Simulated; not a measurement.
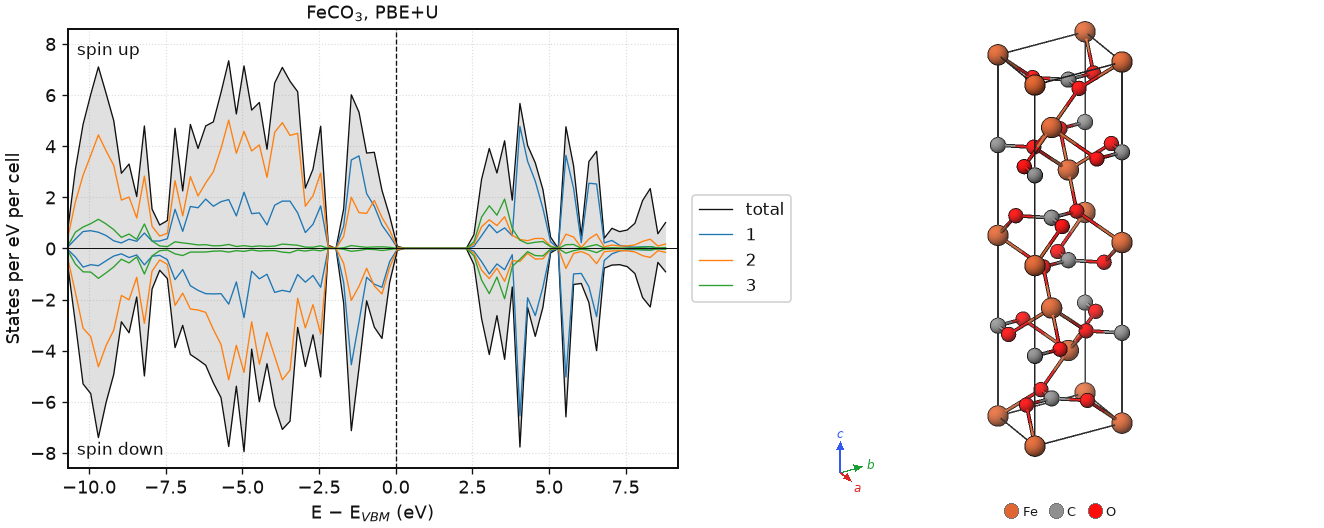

Density of states, beside the structure. Energies are counted from the top of the valence band. The partial curves are projected on Löwdin-orthogonalised atomic shells. Spin-down states are drawn negative.

Structure: FeCO$_{3}$, space group R-3c, 20 atoms in the cell.

Level of theory: DFT with PBE, PAW plane waves, Ueff = 5.65 eV on Fe d, spin-polarised, 3×5×4 k mesh, 420 eV cutoff, Fermi-Dirac smearing of 0.015 eV.

Assign each number in the legend. The candidates: C 2p, Fe 3d, O 2p.

Answer. 1 is Fe 3d; 2 is O 2p; 3 is C 2p.

Is there a gap at the Fermi level, and how wide?

Answer. There is a gap; over the k points computed it is 2.41 eV.

Gaps of Fe, Co and Ni magnets come out somewhat low on these PAW datasets. The atoms aren't at rest in this cell (largest force 2.1 eV/Å), so the relaxed material can differ. The cell is at 70 GPa in this functional.

The run behind this (20 atoms in its input) took 77 s of wall time on 4 threads (processor not recorded). The program was a development build.
